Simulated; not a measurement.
Geometry relaxation of Si$_{3}$N$_{3}$H$_{12}$O (part 1 of 2)

- system: Si$_{3}$N$_{3}$H$_{12}$O, multiplicity 2
- method: UKS PBE0-D4/def2-SVP

The input holds or restrains some coordinates. Figures and captions count atoms from 1; the log counts them from 0 in places.

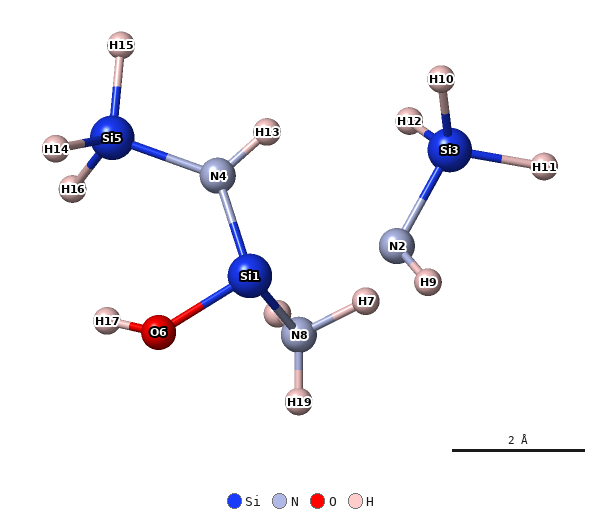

**Figure 1.** The input geometry (ball-and-stick view, seen at a tilt; atoms are numbered from 1 in the order of the input).

Results in brief

```csv
quantity,value
outcome,converged under the restraints of the input
total energy,−30317.2639 eV
mean-field energy,−30316.7779 eV
dispersion energy,−0.4861 eV
⟨S²⟩,0.753
SCF solution under orbital rotations,stable
"largest force (length of the vector) at the end, held atoms and coordinates included",0.536 eV/Å
dipole moment,3.68 D
hardware,"4 CPU threads and a GPU, shared host"
wall time,38 s (CPU time 54 s)
peak memory,1 GiB
```

Input file
```yaml
crystal:
  periodic: [false, false, false]
  atoms:
    - {symbol: Si, position_ang: [0.848400, -0.053600, 0.904600]}
    - {symbol: N, position_ang: [1.419000, -0.469000, -1.262000]}
    - {symbol: Si, position_ang: [0.741700, 0.131100, -2.715900]}
    - {symbol: N, position_ang: [-0.599200, 0.809100, 0.489200]}
    - {symbol: Si, position_ang: [-1.763200, 1.521200, 1.545500]}
    - {symbol: O, position_ang: [0.845300, -0.160200, 2.541800]}
    - {symbol: H, position_ang: [0.836900, -1.553900, -0.625300]}
    - {symbol: N, position_ang: [0.397600, -1.837400, 0.436500]}
    - {symbol: H, position_ang: [2.421300, -0.590700, -1.290400]}
    - {symbol: H, position_ang: [0.960700, 1.566900, -2.948000]}
    - {symbol: H, position_ang: [1.265800, -0.613100, -3.870900]}
    - {symbol: H, position_ang: [-0.704400, -0.123300, -2.606900]}
    - {symbol: H, position_ang: [-0.691300, 1.017600, -0.489300]}
    - {symbol: H, position_ang: [-1.114700, 2.358600, 2.560600]}
    - {symbol: H, position_ang: [-2.674200, 2.288700, 0.699500]}
    - {symbol: H, position_ang: [-2.509000, 0.456300, 2.250200]}
    - {symbol: H, position_ang: [0.025200, -0.121200, 3.043500]}
    - {symbol: H, position_ang: [-0.594000, -2.050700, 0.413600]}
    - {symbol: H, position_ang: [0.888200, -2.576400, 0.923900]}
basis:
  gaussian: {orbitals: def2-SVP}
magnetization: {spin_polarized: true, initial_magnetization: 1}
hamiltonian: {xc: pbe0, dispersion: d4}
relax: {f_tol: 0.04, max_steps: 150, escape_saddle: false, constraints: [{distance: [0, 7]}, {distance: [1, 6]}, {distance: [0, 1]}, {distance: [6, 7]}]}
```

Launch command:
```bash
dft run in.yaml --threads 4 --pin off --events-out ev --progress --plain --max-ram 66560MiB --backend cuda --devices 0, --max-vram 37GiB
```

What the program printed
```
Functional definition: PBE0
  name "PBE0"
  cite "Adamo & Barone, J. Chem. Phys. 110, 6158 (1999) doi:10.1063/1.478522"
  cite "Perdew, Burke & Ernzerhof, Phys. Rev. Lett. 77, 3865 (1996) doi:10.1103/PhysRevLett.77.3865"
  parent pbe
  parameter a = 0.25
  parameter kappa = 0.804
  parameter beta = 0.06672455060314922
  exchange = (1 - a)*pbe_x(kappa = kappa, mu = beta*pi^2/3) + a*exact_x
  correlation = pbe_c(beta = beta)
1787 factors; integrals over basis functions are off by at most 6.2e-4 eV
mean field evaluation 1: about -30301.4999 eV, gradient 6.2e1 eV
mean field evaluation 2: about -30282.8439 eV, gradient 8.8e1 eV
mean field evaluation 4: about -30316.3857 eV, gradient 6.0e0 eV
mean field evaluation 8: about -30316.5482 eV, gradient 1.2e-1 eV
mean field evaluation 16: about -30316.5483 eV, gradient 4.4e-5 eV
mean field -30316.54825807 eV, -1114.1125991898 hartree, gradient 4.5e-5 eV, S^2 0.752483; 0 other end points of the search recorded, 0 dependent functions left out
the calculation of the forces begins
reference -30316.54829711 eV, -1114.1126006242 hartree; 42, 41 occupied and 128, 129 virtual orbitals, 1787 factors
relax step   1: F+E_penalty+E_count = -30317.03689130 eV  Δ(F+E_penalty+E_count) = +0.000e0 eV  max|allowed force component| = 1.428e0 eV/Å  Δτ_max = 0.0000 Å  (31 SCF iters, accepted)
  distance Si 0 - N 7 held at 1.898494 Å   reaction = +2.2909e-2 eV/Å
  distance N 1 - H 6 held at 1.386086 Å   reaction = -6.6122e-2 eV/Å
  distance Si 0 - N 1 held at 2.278661 Å   reaction = +1.2816e0 eV/Å
  distance H 6 - N 7 held at 1.183544 Å   reaction = -1.4891e-1 eV/Å
these checks for a lower state are left out or cut short: starts, cluster_reference, orbital_swaps, neighbouring_geometries, increment
1787 factors; integrals over basis functions are off by at most 7.0e-4 eV
mean field -30316.70090370 eV, -1114.1182088129 hartree, gradient 1.8e-5 eV, S^2 0.752394; 0 other end points of the search recorded, 0 dependent functions left out
[... from here on the field's lines of each further geometry are left out, up to the last ...]
relax step   2: F+E_penalty+E_count = -30317.18596349 eV  Δ(F+E_penalty+E_count) = -1.491e-1 eV  max|allowed force component| = 7.271e-1 eV/Å  Δτ_max = 0.0811 Å  (33 SCF iters, accepted)
relax step   3: F+E_penalty+E_count = -30317.21232069 eV  Δ(F+E_penalty+E_count) = -2.636e-2 eV  max|allowed force component| = 2.288e-1 eV/Å  Δτ_max = 0.0397 Å  (29 SCF iters, accepted)
relax step   4: F+E_penalty+E_count = -30317.23506683 eV  Δ(F+E_penalty+E_count) = -2.275e-2 eV  max|allowed force component| = 1.375e-1 eV/Å  Δτ_max = 0.1672 Å  (33 SCF iters, accepted)
relax step   5: F+E_penalty+E_count = -30317.23358691 eV  Δ(F+E_penalty+E_count) = +1.480e-3 eV  max|allowed force component| = 8.819e-1 eV/Å  Δτ_max = 0.1951 Å  (33 SCF iters, rejected (line search))
relax step   6: F+E_penalty+E_count = -30317.24734382 eV  Δ(F+E_penalty+E_count) = -1.228e-2 eV  max|allowed force component| = 9.947e-2 eV/Å  Δτ_max = 0.0975 Å  (29 SCF iters, accepted)
relax step   7: F+E_penalty+E_count = -30317.25736351 eV  Δ(F+E_penalty+E_count) = -1.002e-2 eV  max|allowed force component| = 1.656e-1 eV/Å  Δτ_max = 0.0994 Å  (31 SCF iters, accepted)
relax step   8: F+E_penalty+E_count = -30317.25726350 eV  Δ(F+E_penalty+E_count) = +1.000e-4 eV  max|allowed force component| = 2.820e-1 eV/Å  Δτ_max = 0.1192 Å  (32 SCF iters, rejected (line search))
relax step   9: F+E_penalty+E_count = -30317.26121248 eV  Δ(F+E_penalty+E_count) = -3.849e-3 eV  max|allowed force component| = 8.818e-2 eV/Å  Δτ_max = 0.0596 Å  (30 SCF iters, accepted)
relax step  10: F+E_penalty+E_count = -30317.26341252 eV  Δ(F+E_penalty+E_count) = -2.200e-3 eV  max|allowed force component| = 4.749e-2 eV/Å  Δτ_max = 0.0749 Å  (29 SCF iters, accepted)
the calculation of the forces begins
reference -30316.77787893 eV, -1114.1210376007 hartree; 42, 41 occupied and 128, 129 virtual orbitals, 1787 factors
relax step  11: F+E_penalty+E_count = -30317.26389029 eV  Δ(F+E_penalty+E_count) = -4.778e-4 eV  max|allowed force component| = 3.565e-2 eV/Å  Δτ_max = 0.0345 Å  (30 SCF iters, accepted)
  distance Si 0 - N 7 held at 1.898494 Å   reaction = -7.8742e-2 eV/Å
  distance N 1 - H 6 held at 1.386086 Å   reaction = -2.1664e-1 eV/Å
  distance Si 0 - N 1 held at 2.278661 Å   reaction = +4.7647e-1 eV/Å
  distance H 6 - N 7 held at 1.183544 Å   reaction = -5.1265e-1 eV/Å
1787 factors; integrals over basis functions are off by at most 7.6e-4 eV
mean field evaluation 96: about -30316.7778 eV, gradient 1.5e-4 eV
```

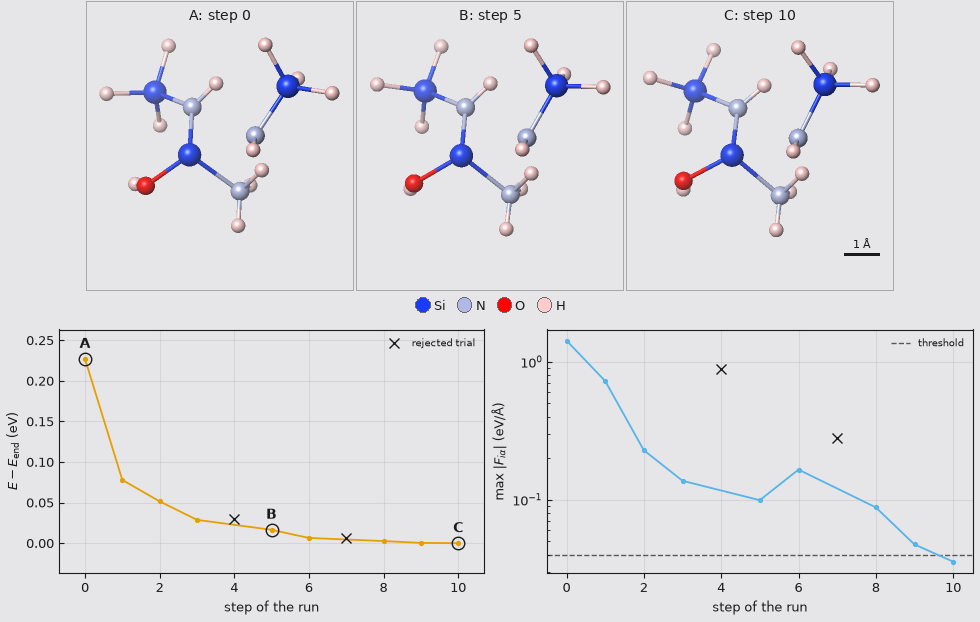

**Figure 2.** Frames of the restrained relaxation (ball-and-stick view, seen at a tilt) above the curves, on which the letters mark them (the first geometry is step 0 here and step 1 in the log).

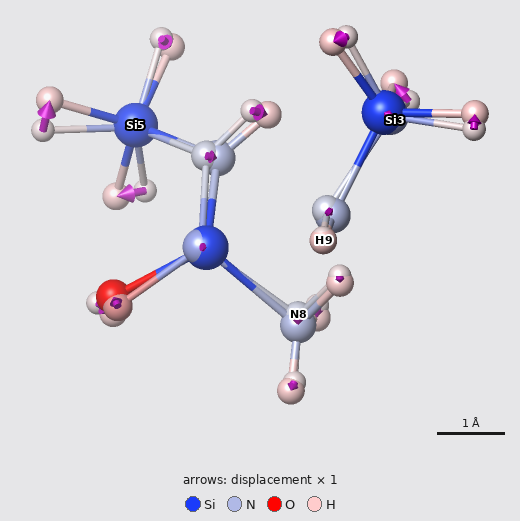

**Figure 3.** Start (faint) and end (solid) with the displacements as pink arrows, at true length (ball-and-stick view, seen at a tilt). The two geometries are laid on each other by the best rigid fit. The energy falls by 0.227 eV in 10 geometry steps. The largest force component left free by the constraints goes from 1.4 to 0.036 eV/Å. The line search rejected the trial steps at points 4, 7 (counted from 0) and went back. The atom that moves furthest after the best rigid fit is H14 (0.54 Å). Largest moves by element: H 0.54 Å, O 0.19 Å, N 0.18 Å, Si 0.11 Å. Among the contacts that change: Si1–O6 1.641 → 1.698 Å, Si5–H15 1.461 → 1.496 Å, Si3–H10 1.471 → 1.502 Å, Si5–H14 1.467 → 1.494 Å. Among the angles that change: Si1–N4–H13 114.4° → 119.0°, Si1–N4–Si5 128.4° → 123.9°, N4–Si1–O6 105.6° → 101.4°. (Atoms are counted from 1 in the order of the input.)

```
mean field -30316.77783968 eV, -1114.1210361581 hartree, gradient 4.2e-5 eV, S^2 0.752570; 1 other end points of the search recorded, 0 dependent functions left out
the calculation of the forces begins
reference -30316.77787893 eV, -1114.1210376006 hartree; 42, 41 occupied and 128, 129 virtual orbitals, 1787 factors
Total energy: -30317.26392954 eV, -1114.1388996311 hartree
Atom 0 at     0.797097    -0.112061     0.865435 Å, force     0.158411    -0.030422    -0.420103 eV/Å
Atom 1 at     1.402349    -0.576783    -1.281656 Å, force    -0.057723     0.270211     0.339144 eV/Å
Atom 2 at     0.786261     0.234876    -2.686720 Å, force     0.035646    -0.008648    -0.031101 eV/Å
Atom 3 at    -0.688113     0.674217     0.398087 Å, force    -0.009892    -0.000450     0.022462 eV/Å
Atom 4 at    -1.709466     1.557533     1.501980 Å, force    -0.020322     0.004436     0.013935 eV/Å
Atom 5 at     0.699066    -0.032136     2.558672 Å, force     0.000923    -0.013575    -0.034259 eV/Å
Atom 6 at     0.859901    -1.639242    -0.575848 Å, force     0.118053    -0.039300    -0.336711 eV/Å
Atom 7 at     0.451273    -1.941276     0.493065 Å, force    -0.220388    -0.203665     0.444547 eV/Å
Atom 8 at     2.423066    -0.626226    -1.270725 Å, force    -0.010650     0.004795    -0.013657 eV/Å
Atom 9 at     1.230487     1.663307    -2.817148 Å, force    -0.028190    -0.012717     0.017090 eV/Å
Atom 10 at     1.140047    -0.443125    -3.978084 Å, force    -0.001046    -0.007108    -0.001578 eV/Å
Atom 11 at    -0.712602     0.231733    -2.585988 Å, force     0.017801     0.022500     0.010972 eV/Å
Atom 12 at    -0.890140     0.798083    -0.590055 Å, force    -0.001353     0.000209    -0.001299 eV/Å
Atom 13 at    -1.040559     2.714808     2.170114 Å, force    -0.008867    -0.003192    -0.015419 eV/Å
Atom 14 at    -2.875377     2.064470     0.714331 Å, force     0.014981     0.000895     0.004413 eV/Å
Atom 15 at    -2.242187     0.667836     2.587208 Å, force     0.010416    -0.000897    -0.016940 eV/Å
Atom 16 at    -0.087076    -0.405049     2.976892 Å, force    -0.005113     0.007776     0.019794 eV/Å
Atom 17 at    -0.537471    -2.196288     0.513073 Å, force     0.013040     0.001789     0.012670 eV/Å
Atom 18 at     0.993543    -2.634675     1.007566 Å, force    -0.005727     0.007363    -0.013960 eV/Å
Dipole moment:    -0.137105    -0.751452     0.052424 e Å
```

Trajectory as extended XYZ (Å, eV, eV/Å), 11 frames, from step=1 to step=11
```
19
Properties=species:S:1:pos:R:3:forces:R:3 step=1 energy=-30317.03689
Si    0.8484   -0.0536    0.9046    0.4185  -0.4280  -1.7969
N     1.4190   -0.4690   -1.2620   -0.1839   0.0684   0.6256
Si    0.7417    0.1311   -2.7159    0.1970  -0.1887   0.1590
N    -0.5992    0.8091    0.4892    0.2931  -0.1039   0.0135
Si   -1.7632    1.5212    1.5455    0.2787  -0.3592  -0.2242
O     0.8453   -0.1602    2.5418   -0.0206   0.1617   1.4277
H     0.8369   -1.5539   -0.6253    0.1177   0.1717   0.0064
N     0.3976   -1.8374    0.4365   -0.0994  -0.2805   0.0698
H     2.4213   -0.5907   -1.2904    0.4979   0.0754   0.0175
H     0.9607    1.5669   -2.9480    0.0012   0.5707  -0.1672
H     1.2658   -0.6131   -3.8709    0.1191  -0.1711  -0.5914
H    -0.7044   -0.1233   -2.6069   -0.5844   0.0546  -0.0590
H    -0.6913    1.0176   -0.4893   -0.1560   0.1832  -0.4585
H    -1.1147    2.3586    2.5606    0.1022   0.3742   0.4173
H    -2.6742    2.2887    0.6995   -0.4529   0.3830  -0.2057
H    -2.5090    0.4563    2.2502   -0.2911  -0.1964   0.3098
H     0.0252   -0.1212    3.0435   -0.0709  -0.0648   0.1373
H    -0.5940   -2.0507    0.4136   -0.2928  -0.0145   0.1020
H     0.8882   -2.5764    0.9239    0.1266  -0.2359   0.2169
19
Properties=species:S:1:pos:R:3:forces:R:3 step=2 energy=-30317.18596
Si    0.8538   -0.1050    0.9123    0.2480  -0.1147  -1.0375
N     1.4208   -0.4855   -1.2617    0.1361   0.0808   0.5148
Si    0.7382    0.1269   -2.7232   -0.0135  -0.0062  -0.1020
N    -0.5686    0.7982    0.4668    0.0468  -0.0565  -0.0097
Si   -1.7434    1.5231    1.5169    0.0268  -0.0512   0.0694
O     0.8329   -0.1502    2.5737   -0.0923   0.1202   0.7271
H     0.8659   -1.5603   -0.5850    0.0910  -0.0901  -0.3600
N     0.4079   -1.8927    0.4545   -0.1253  -0.1512   0.2965
H     2.4423   -0.5254   -1.2612   -0.0685   0.0337  -0.0473
H     0.9325    1.5876   -2.9669    0.0640   0.1604   0.0057
H     1.2402   -0.5807   -3.9407    0.0090  -0.0376  -0.1143
H    -0.7403   -0.0790   -2.6384   -0.1167  -0.0279   0.0199
H    -0.6559    1.0082   -0.5202   -0.0846   0.0809  -0.0795
H    -1.1287    2.3944    2.5556    0.0558   0.1081   0.0699
H    -2.6897    2.3188    0.6962   -0.0939   0.0709  -0.0926
H    -2.5215    0.4877    2.2688   -0.0441  -0.0718   0.0386
H     0.0060   -0.1325    3.0692   -0.0099  -0.0488   0.0407
H    -0.5906   -2.0992    0.4325   -0.0406   0.0116   0.0155
H     0.8981   -2.6342    0.9510    0.0119  -0.0107   0.0450
```

Hardware used: one NVIDIA H100 GPU, with 4 threads of AMD EPYC 7R13. The machine and GPU were shared with other jobs. The program was a development build.
